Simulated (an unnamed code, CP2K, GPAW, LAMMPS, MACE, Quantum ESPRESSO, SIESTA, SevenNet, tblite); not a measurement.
# GPAW on glassy 52SiO2-24B2O3-12Na2O-12CaO (mol %) (84 atoms): settings against a plane-wave reference

Aim: run glassy 52SiO2-24B2O3-12Na2O-12CaO (mol %) (84 atoms) in GPAW and see how near its forces come to a plane-wave reference.

Calculated with GPAW 26.7.0; the method is named at each step.

**1. The structure**

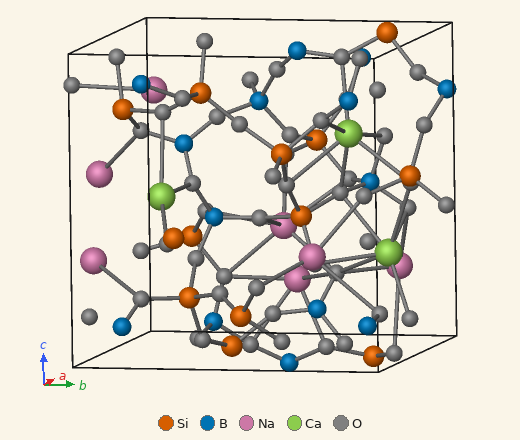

The starting structure, seen slightly off an axis (silicon orange, boron blue, sodium pink, calcium green, oxygen grey). Bonds to atoms that aren't drawn are left out. Some periodic images of atoms are drawn too.

The cell holds 84 atoms: 13 Si, 12 B, 6 Na, 3 Ca and 50 O. Cell: a = 9.907 Å, b = 9.907 Å, c = 9.907 Å, α = 90.0°, β = 90.0°, γ = 90.0°. 84 atoms (13 Si, 12 B, 6 Na, 3 Ca, 50 O) placed at random at 2.3 g/cm³, melted at 3000 K for 20 ps at fixed volume with the Buckingham and Coulomb pair potential of Guillot and Sator (Geochim. Cosmochim. Acta 71, 1249 (2007)) with the boron terms of Wang et al. (J. Non-Cryst. Solids 498, 294 (2018)). Quenched from 3000 K to 300 K at 50 K/ps and fixed volume, held 10 ps at zero pressure.

The yardstick, on the same geometry:

- method: Kohn-Sham DFT, PBE, SSSP efficiency 1.3.0 pseudopotentials, plane waves (Quantum ESPRESSO 7.5); sssp-pbe-1.3.0-efficiency, cutoffs 60/480 Ry, Γ point
- r.m.s. force component: 1.157 eV/Å
- longest force: 5.224 eV/Å
- pressure: 0.9523 GPa
- gap (highest filled to lowest empty level): 3.291 eV
- time: 1.8 min on 4 MPI ranks of Arm Neoverse V2, shared host
- CPU time: 7.1 min

**2. PBE, LCAO dzp, h 0.18 Å**

Method: Kohn-Sham DFT, PBE, PAW, atomic orbitals (dzp).

The input, run.py:

```python
import numpy as np
from ase.io import read
from gpaw import GPAW, FermiDirac

atoms = read("structure.xyz")
atoms.calc = GPAW(
    mode="lcao",
    basis="dzp",
    h=0.18,
    xc="PBE",
    kpts={"size": (1, 1, 1), "gamma": True},
    occupations=FermiDirac(0.05),
    maxiter=200,
    symmetry={"point_group": False},
    txt="gpaw.txt",
)
energy = atoms.get_potential_energy(force_consistent=True)
forces = atoms.get_forces()
print(f"energy {energy:.6f} eV")
print("forces (eV/A)")
for i, (a, f) in enumerate(zip(atoms, forces)):
    print(f"{i:4d} {a.symbol:2s} {f[0]:10.5f} {f[1]:10.5f} {f[2]:10.5f}")
print(f"Fermi level {atoms.calc.get_fermi_level():.4f} eV")
for k in range(len(atoms.calc.get_ibz_k_points())):
    for s in range(atoms.calc.get_number_of_spins()):
        e = atoms.calc.get_eigenvalues(kpt=k, spin=s)
        n = np.searchsorted(e, atoms.calc.get_fermi_level())
        print(f"k {k} spin {s} levels about the Fermi level:", np.round(e[max(n - 6, 0):n], 4).tolist(), "|", np.round(e[n:n + 6], 4).tolist())
```

The input, structure.xyz:

```xyz
84
Lattice="9.90728 0.00000 0.00000 0.00000 9.90728 0.00000 0.00000 0.00000 9.90728" Properties=species:S:1:pos:R:3 pbc="T T T"
Si 9.04822 8.69156 5.13405
Si 2.81010 4.44758 0.42126
Si 7.61781 2.30988 7.82437
Si 7.49555 8.41564 9.84477
Si 9.52615 0.87580 2.98863
Si 0.79110 3.71741 4.12044
Si 2.61929 7.33991 6.99930
Si 5.02913 0.45554 7.58036
Si 5.51182 6.05731 4.23744
Si 0.97498 9.50663 0.38916
Si 4.68931 2.60185 1.70207
Si 7.55460 3.52491 0.79387
Si 8.12724 4.77471 5.87086
B 9.16116 9.89797 7.88897
B 3.20847 8.68353 9.55894
B 3.95083 2.69022 6.65829
B 4.42439 8.59011 5.48269
B 6.27983 5.80963 9.37169
B 0.31446 4.50454 1.48867
B 5.49161 0.20369 0.65239
B 3.56652 7.03457 1.54583
B 9.89569 7.02525 0.26869
B 3.75466 3.69106 4.37882
B 3.87731 5.16328 8.05680
B 9.79384 6.54178 7.38003
Na 1.71733 0.51577 5.91920
Na 1.28478 2.42768 8.66005
Na 0.95130 7.07736 2.80039
Na 2.21566 6.33382 4.32770
Na 8.17152 5.71016 2.63187
Na 2.71965 0.02853 3.06085
Ca 5.90771 8.77012 3.07770
Ca 6.31847 1.32609 4.68733
Ca 6.69009 7.33149 6.72625
O 3.41157 7.71292 2.71469
O 6.74815 5.27820 5.06539
O 3.73227 1.36532 7.07578
O 9.08577 7.17872 4.47343
O 3.86394 3.05233 3.04669
O 4.42023 2.83368 5.35251
O 9.51535 9.05416 6.69623
O 5.14227 7.43016 5.04231
O 3.97579 7.80327 0.40947
O 7.18139 4.94086 0.05934
O 8.69314 7.73679 0.79823
O 2.65376 5.20192 8.86474
O 1.09248 6.73655 6.73130
O 6.22643 3.20084 1.65719
O 5.03171 0.27522 9.23537
O 3.75298 6.18383 7.01416
O 3.99323 3.77081 7.52498
O 8.87861 1.38960 7.49476
O 4.27004 5.02973 4.30977
O 9.41925 4.15640 5.01368
O 3.15993 5.70313 1.42278
O 5.05380 8.91457 6.86931
[... 24 atom lines left out ...]
O 6.31966 1.41189 7.35536
O 0.47020 2.14770 3.67124
O 5.88116 6.37603 2.68636
O 0.10739 5.74533 0.80596
```

On the command line:

```sh
$ OMP_NUM_THREADS=1 python run.py > output.txt
```

Log:

```text
energy -584.904170 eV
forces (eV/A)
   0 Si   -0.71126   -2.29297    0.32593
   1 Si   -1.75080    3.15324   -0.00810
   2 Si   -0.02681   -2.20134    2.40514
   3 Si    3.50952   -2.17912   -2.95952
   4 Si   -2.67448    1.43938    1.81817
   5 Si    0.35178   -1.70069   -1.75613
   6 Si   -0.18842   -1.22959    2.28552
   7 Si   -0.19364   -0.07472    1.67489
   8 Si   -1.40657   -1.33219   -2.95040
   9 Si   -0.30763    0.30154   -1.51286
  10 Si   -0.08217    3.00527    1.26904
  11 Si   -0.10302    0.72221   -1.48369
  12 Si    1.55637   -0.29762   -1.29993
  13 B    -0.88294   -0.99079   -0.09398
  14 B    -0.30097   -2.94662   -0.06351
  15 B     1.62134    3.30816    0.73847
  16 B     0.22514    1.92779    0.27491
  17 B    -0.93646   -0.65683    0.22659
  18 B     0.66752    0.25497   -1.56158
  19 B     0.10316   -0.06634   -3.25641
  20 B    -0.54695    0.57170   -0.14921
  21 B    -0.28244   -0.15300   -1.33945
  22 B    -0.15087    0.51454   -0.66438
  23 B    -0.41391    0.14700   -0.00380
[...]
76 O     2.36648    1.12199    0.43420
  77 O    -0.30223    1.16936    0.28771
  78 O     0.24886    1.61571    1.18791
  79 O     3.51043    0.88220   -1.23262
  80 O    -0.26029    0.55988   -1.58901
  81 O     0.90153   -0.02766    0.13032
  82 O     1.35918    0.84937    0.81415
  83 O    -0.16011   -0.66916    1.47719
Fermi level 4.7239 eV
k 0 spin 0 levels about the Fermi level: [2.9161, 3.0286, 3.0746, 3.1809, 3.2766, 3.3953] | [6.6196, 7.5895, 7.6571, 7.9352, 8.0148, 8.2185]
```

gpaw.txt:

```text
Input parameters:
  mode=LCAO(),
  basis={'default': 'dzp'},
  h=0.18,
  kpts=MonkhorstPack(size=(1, 1, 1), gamma=True),
  maxiter=200,
  occupations=Occupations(name='fermi-dirac', width=0.05, fixmagmom=False),
  symmetry=Symmetry(point_group=False),
  xc=XC(name='PBE')
Unit cell  # Å
| periodic |        x |        y |        z |  lengths |    angles |
|----------|----------|----------|----------|----------|-----------|
|      yes | 9.907280 | 0.000000 | 0.000000 | 9.907280 | 90.000000 |
|      yes | 0.000000 | 9.907280 | 0.000000 | 9.907280 | 90.000000 |
|      yes | 0.000000 | 0.000000 | 9.907280 | 9.907280 | 90.000000 |
Number of symmetries: 1
Symmetry operations  # r_c * U_cc + t_c -> r_c
|   | kind |            matrix            |
|---|------|------------------------------|
| 0 |  E   |  1, 0, 0,  0, 1, 0,  0, 0, 1 |
BZ-sampling:
  Number of BZ points: 1
  Number of IBZ points: 1
  Monkhorst-Pack size: [1, 1, 1]
  Monkhorst-Pack shift: [0, 0, 0]
[... lines left out ...]
eigensolver:
density mixing:
  MSR1-Mixer
occupation numbers:
  Fermi-Dirac:
    width: 0.0500  # eV
FastPoissonSolver using
    Stencil: 6*3+1=19 point O(h^6) finite-difference Laplacian
xc functional:
  name: PBE with 2 nearest neighbor stencil
interpolation: tri-quintic # 5. degree polynomial
convergence criteria:
- Maximum [total energy] change in last 3 cyles: 0.0005 eV / valence electron
- Maximum integral of absolute [dens]ity change: 0.0001 electrons / valence electron
- Maximum integral of absolute [eigenst]ate change: 4e-08 eV^2 / valence electron
maximum number of iterations: 200
SCF iterations
|iter     |      energy | eigst |  dens |
|---------|-------------|-------|-------|
|iter:   1| -624.264392 |      c|       |
|iter:   2| -614.138707 |      c| -0.87 |
|iter:   3| -584.406865 |      c| -0.92 |
|iter:   4| -584.769429 |      c| -1.52 |
|iter:   5| -584.938329 |      c| -1.82 |
|iter:   6| -584.904888c|      c| -2.38 |
|iter:   7| -584.904346c|      c| -3.11 |
|iter:   8| -584.904184c|      c| -3.52 |
|iter:   9| -584.904170c|      c| -3.98 |
|iter:  10| -584.904170c|      c| -4.47c|
Converged in 10 steps
Energy contributions relative to reference atoms: (reference = -294643.235799)
Energy contributions:
  Kinetic:         606.153009
  Coulomb:        -541.726366
  Zero:              7.549994
  External:          0.000000
  Xc:             -656.880807
  Entropy:          -0.000000
  Spinorbit:         0.000000
  ----------------------------
  Free energy:    -584.904170
  Extrapolated:   -584.904170
dipole moment: (31.737818, 5.118742, -58.931231)  # |e|*Ang
Fermi level: 4.724
Eigenvalues  # (at kpt = [0.000, 0.000, 0.000])
| band index |      eig [eV] | occ [0-2] |
|------------|---------------|-----------|
|          0 |       -36.427 |     2.000 |
|        ... |               |           |
|        222 |         2.768 |     2.000 |
|        223 |         2.807 |     2.000 |
[...]
|        237 |         8.461 |     0.000 |
|        ... |               |           |
|        279 |        11.661 |     0.000 |
Gap: 3.224 eV
Transition (v -> c):
  (s=0, k=0, n=229, [0.00, 0.00, 0.00]) -> (s=0, k=0, n=230, [0.00, 0.00, 0.00])
No difference between direct/indirect transitions
```

Banners, paths, timers and routine set-up lines are dropped from the logs unmarked, and long logs keep their key lines alone; longer cuts are marked.

Compared with the plane-wave run:

```yaml
r_m_s_force_component: 1.271 eV/Å
r_m_s_difference_of_force_components: 277.8 meV/Å
longest_difference_of_force_vectors: 1002 meV/Å
force_difference_over_r_m_s_force: 24.01 %
slope_of_forces_against_the_reference_s: 1.074
correlation_of_force_components: 0.9781
spacing_of_highest_filled_and_lowest_empty_level: 3.224 eV
gap_difference: -0.0664 eV
```

Length of the force difference by element (eV/Å):

| element | atoms | mean | most |
| --- | --- | --- | --- |
| B | 12 | 0.16 | 0.30 |
| Ca | 3 | 0.17 | 0.22 |
| Na | 6 | 0.056 | 0.13 |
| O | 50 | 0.57 | 1.0 |
| Si | 13 | 0.22 | 0.44 |

Levels nearest the highest filled one (eV from it): -0.48, -0.37, -0.32, -0.21, -0.12, 0.00, 3.22, 4.19, 4.26, 4.54, 4.62, 4.82.

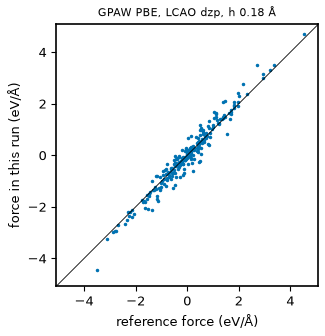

Force components against those of the reference; the line marks equality.

A closer look about B25, which bears the longest force: 9 atoms, nearest first, numbered in the order of the input, with positions taken from that point.

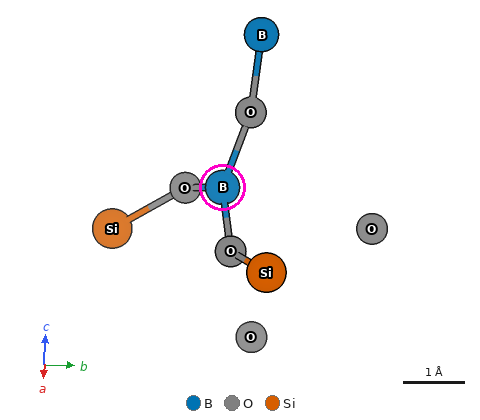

The atoms of the table, within 3.1 Å (arrows a, b, c point along x, y, z); some may hide others; the central atom is ringed.

| atom | x | y | z | distance (Å) | bonds | Fx | Fy | Fz (eV/Å) |
| --- | --- | --- | --- | --- | --- | --- | --- | --- |
| B25 | 0.00 | 0.00 | 0.00 | 0.00 | 3 | 2.06 | 1.76 | 4.70 |
| O64 | -1.13 | -0.61 | -0.49 | 1.37 | 3 | -1.35 | -0.11 | -0.18 |
| O47 | 1.21 | 0.19 | -0.65 | 1.38 | 3 | 0.52 | -0.54 | -1.70 |
| O75 | -0.03 | 0.39 | 1.35 | 1.41 | 2 | -0.37 | -0.48 | -2.69 |
| O41 | -0.28 | 2.51 | -0.68 | 2.62 | 3 | 1.49 | 0.19 | 0.20 |
| B22 | 0.10 | 0.48 | 2.80 | 2.84 | 4 | -0.28 | -0.15 | -1.34 |
| Si13 | -1.67 | -1.77 | -1.51 | 2.86 | 4 | 1.56 | -0.30 | -1.30 |
| Si7 | 2.73 | 0.80 | -0.38 | 2.87 | 4 | -0.19 | -1.23 | 2.29 |
| O38 | -0.71 | 0.64 | -2.91 | 3.06 | 3 | 1.08 | -0.23 | 0.15 |

Atoms are counted from 1 here, from 0 in the log.

Forces lie 24 % from the reference's.

The difference per atom is largest on O (0.57 eV/Å on average, against 0.22 on Si).

**3. PBE, LCAO sz(dzp), h 0.18 Å**

Method: Kohn-Sham DFT, PBE, PAW, atomic orbitals (sz(dzp)).

run.py, as its differences from that of step 2:

```diff
@@ -7,3 +7,3 @@
     mode="lcao",
-    basis="dzp",
+    basis="sz(dzp)",
     h=0.18,
```

structure.xyz is that of step 2.

Log:

```text
energy -475.799435 eV
forces (eV/A)
   0 Si    1.42561   -2.26096    0.94277
   1 Si   -1.52857    2.91308    0.15360
   2 Si   -0.81839   -1.41208    2.32210
   3 Si    2.99375   -2.10101   -2.91127
   4 Si   -1.37067    2.13430    0.93879
   5 Si   -0.24345   -2.45134   -1.10026
   6 Si   -1.10419   -1.24704    2.59473
   7 Si   -0.20231   -0.17168    2.03774
   8 Si   -1.57954   -2.24563   -1.57860
   9 Si   -1.51255    2.48304   -1.32480
  10 Si    0.01263    2.58894    1.54054
  11 Si    0.11485   -0.19949   -0.74440
[...]
79 O     4.56037    0.60769   -1.09537
  80 O    -0.27318    0.67818   -2.22469
  81 O     1.29990   -0.46475    0.34160
  82 O     2.32262    1.69139   -2.12964
  83 O    -0.20812   -0.65352    1.52042
Fermi level 5.7940 eV
k 0 spin 0 levels about the Fermi level: [3.6886, 3.7699, 3.8472, 3.9159, 4.0486, 4.246] | [7.1348, 7.9268, 8.2986, 8.6163, 8.761, 8.8776]
```

gpaw.txt:

```text
Input parameters:
  mode=LCAO(),
  basis={'default': 'sz(dzp)'},
  h=0.18,
  kpts=MonkhorstPack(size=(1, 1, 1), gamma=True),
  maxiter=200,
  occupations=Occupations(name='fermi-dirac', width=0.05, fixmagmom=False),
  symmetry=Symmetry(point_group=False),
  xc=XC(name='PBE')
[... lines left out ...]
  Fermi-Dirac:
[... lines left out ...]
convergence criteria:
- Maximum [total energy] change in last 3 cyles: 0.0005 eV / valence electron
[... lines left out ...]
Converged in 10 steps
[... lines left out ...]
  Free energy:    -475.799435
[... lines left out ...]
Fermi level: 5.794
[... lines left out ...]
|          0 |       -35.496 |     2.000 |
|        ... |               |           |
|        222 |         3.566 |     2.000 |
|        223 |         3.628 |     2.000 |
[...]
|        237 |         9.081 |     0.000 |
|        ... |               |           |
|        279 |        12.855 |     0.000 |
Gap: 2.889 eV
Transition (v -> c):
  (s=0, k=0, n=229, [0.00, 0.00, 0.00]) -> (s=0, k=0, n=230, [0.00, 0.00, 0.00])
No difference between direct/indirect transitions
```

Against the reference:

```yaml
r_m_s_force_component: 1.651 eV/Å
r_m_s_difference_of_force_components: 1046 meV/Å
longest_difference_of_force_vectors: 4370 meV/Å
force_difference_over_r_m_s_force: 90.38 %
slope_of_forces_against_the_reference_s: 1.11
correlation_of_force_components: 0.7777
spacing_of_highest_filled_and_lowest_empty_level: 2.889 eV
gap_difference: -0.4019 eV
```

This is a coarse setting, run to see what it loses.

Against the first run (24 %), the force difference from the reference is 90 %, with 381 basis functions against 1164: the smaller basis costs accuracy.

**4. PBE, LCAO dzp, h 0.18 Å, other mixer settings**

Method: Kohn-Sham DFT, PBE, PAW, atomic orbitals (dzp).

run.py, as its differences from that of step 3:

```diff
@@ -2,3 +2,4 @@
 from ase.io import read
-from gpaw import GPAW, FermiDirac
+from gpaw import GPAW, FermiDirac, Mixer
+from ase.parallel import parprint as print
 
@@ -7,3 +8,3 @@
     mode="lcao",
-    basis="sz(dzp)",
+    basis="dzp",
     h=0.18,
@@ -12,2 +13,3 @@
     occupations=FermiDirac(0.05),
+    mixer=Mixer(0.1, 5, 50),
     maxiter=200,
```

structure.xyz is that of step 3.

On the command line:

```sh
$ OMP_NUM_THREADS=1 mpirun -np 2 gpaw python run.py > output.txt
```

Log:

```text
energy -584.904169 eV
forces (eV/A)
   0 Si   -0.71023   -2.29277    0.32570
   1 Si   -1.75036    3.15309   -0.00763
   2 Si   -0.02766   -2.20057    2.40418
   3 Si    3.50886   -2.17931   -2.95912
   4 Si   -2.67346    1.43896    1.81831
   5 Si    0.35105   -1.70025   -1.75497
[...]
81 O     0.90083   -0.02803    0.12971
  82 O     1.35990    0.85096    0.81263
  83 O    -0.16019   -0.66888    1.47818
Fermi level 4.6742 eV
k 0 spin 0 levels about the Fermi level: [2.9162, 3.029, 3.0746, 3.1809, 3.2766, 3.3957] | [6.6195, 7.5893, 7.657, 7.9353, 8.0147, 8.2186]
```

gpaw.txt:

```text
Input parameters:
  mode=LCAO(),
  basis={'default': 'dzp'},
  h=0.18,
  kpts=MonkhorstPack(size=(1, 1, 1), gamma=True),
  maxiter=200,
[... lines left out ...]
  occupations=Occupations(name='fermi-dirac', width=0.05, fixmagmom=False),
[... lines left out ...]
  Fermi-Dirac:
[... lines left out ...]
convergence criteria:
- Maximum [total energy] change in last 3 cyles: 0.0005 eV / valence electron
[... lines left out ...]
Converged in 13 steps
[... lines left out ...]
  Free energy:    -584.904169
[... lines left out ...]
Fermi level: 4.674
[... lines left out ...]
|        ... |               |           |
|        222 |         2.768 |     2.000 |
|        223 |         2.807 |     2.000 |
[...]
|        237 |         8.461 |     0.000 |
|        ... |               |           |
|        279 |        11.661 |     0.000 |
Gap: 3.224 eV
Transition (v -> c):
  (s=0, k=0, n=229, [0.00, 0.00, 0.00]) -> (s=0, k=0, n=230, [0.00, 0.00, 0.00])
No difference between direct/indirect transitions
```

Against the reference:

- r.m.s. force component: 1.271 eV/Å
- r.m.s. difference of force components: 278.2 meV/Å
- longest difference of force vectors: 1004 meV/Å
- force difference over r.m.s. force: 24.04 %
- slope of forces against the reference's: 1.074
- correlation of force components: 0.9781
- gap (highest filled to lowest empty level): 3.224 eV
- gap difference: -0.0669 eV
- energy less the same-level run's: 0 meV/atom
- r.m.s. force difference from the same-level run: 1.001 meV/Å

Against the first run (24 %), the force difference from the reference is 24 %: another solver or mixer reaches the same state.

The difference per atom is largest on O (0.57 eV/Å on average, against 0.22 on Si).

(Continued in part 2 of 2.)

[Also dropped from logs without a mark: logging warnings of Python, and SIESTA's first energy breakdown and zero terms.]

[Logs are printed without paths, hosts, clocks, repeated set-up lines and the standing remarks that a program may print on its own settings, such as how far it seeks lower states.]

[Hosts, paths, dates, database ids (printed as entryN), source tags and the programs' standing remarks are cut or masked in the printed files.]
